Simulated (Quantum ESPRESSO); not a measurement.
# MnGa4: energy over the lowest, antiferro q=(1/2,1/2,1/2) +- against volume, fitted and tested on a withheld row

System: MnGa4, 1 Mn and 4 Ga in the cell, space group Im-3m. From the study “MnGa4: magnetism against volume”.

Method: PBE; plane waves with GBRV 1.5 PBE potentials (Quantum ESPRESSO 7.5). Settings shared by all rows: cutoff 544.23 eV, fermi-dirac occupations, smearing width 0.05 eV.

Results; the value marked ? is withheld:

| volume (factor) | energy over the lowest, antiferro q=(1/2,1/2,1/2) +- (meV an atom) |
| --- | --- |
| 0.92 | 76.22 |
| 0.96 | ? |
| 1 | 6.20 |
| 1.04 | 0.00 |
| 1.08 | 7.68 |

What energy over the lowest, antiferro q=(1/2,1/2,1/2) +- should the row at volume = 0.96 factor hold? Fit a suitable law to the other rows.

**Law.** Energy against volume follows the Birch–Murnaghan form, which is a polynomial in the Eulerian strain: second order (which fixes B′ at 4), a parabola in t = (V/1)^(−2/3) − 1. In symbols, E = c0 + c1 t + c2 t², with energy over the lowest, antiferro q=(1/2,1/2,1/2) +- in meV an atom.

**Fit.** Least squares on 4 rows gives c0 = 6.3472, c1 = 555.139 and c2 = 11666.1.

| volume (factor) | t | computed | fit | computed − fit |
| --- | --- | --- | --- | --- |
| 0.92 | 0.057162 | 76.22 | 76.199 | 0.021 |
| 1 | 0 | 6.20 | 6.347 | -0.147 |
| 1.04 | -0.025808 | 0.00 | -0.210 | 0.210 |
| 1.08 | -0.050013 | 7.68 | 7.764 | -0.084 |

The slope vanishes at t = -0.02379, so the minimum lies at V = 1 × (1 + t)^(−3/2) = 1.037. That is the minimum of this magnetic state alone.

**Prediction.** At volume = 0.96 factor, t = 0.027588, so the law predicts 30.542 meV an atom. The computed value is 30.17 meV an atom, 0.372 below the prediction. The row lies between fitted rows, so this is an interpolation.

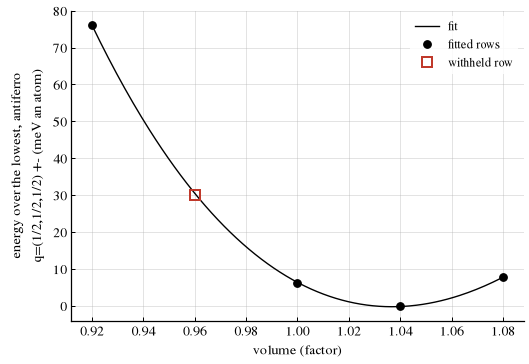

The rows, the fitted law and the withheld row.

Wall times in the study that this comes from, which may hold more runs than are used here (Quantum ESPRESSO's pw.x, SCF, MnGa4, cutoff 544.2 eV), all on 4 MPI ranks of Arm Neoverse V1, shared host:

| level | atoms | k-mesh | runs | wall time |
| --- | --- | --- | --- | --- |
| PBE, spin-polarised | 5 | 8×8×8 | 5 | 66 to 95 s each |
| PBE, spin-polarised | 10 | 4×8×8 | 5 | 5.1 to 7.3 min each |
| PBE | 5 | 8×8×8 | 5 | 33 to 52 s each |

[Hosts, paths, dates, database ids (printed as entryN), source tags and the programs' standing remarks are cut or masked in the printed files.]

[Where a cell is said to come from a database of computed structures, the database is the Materials Project.]
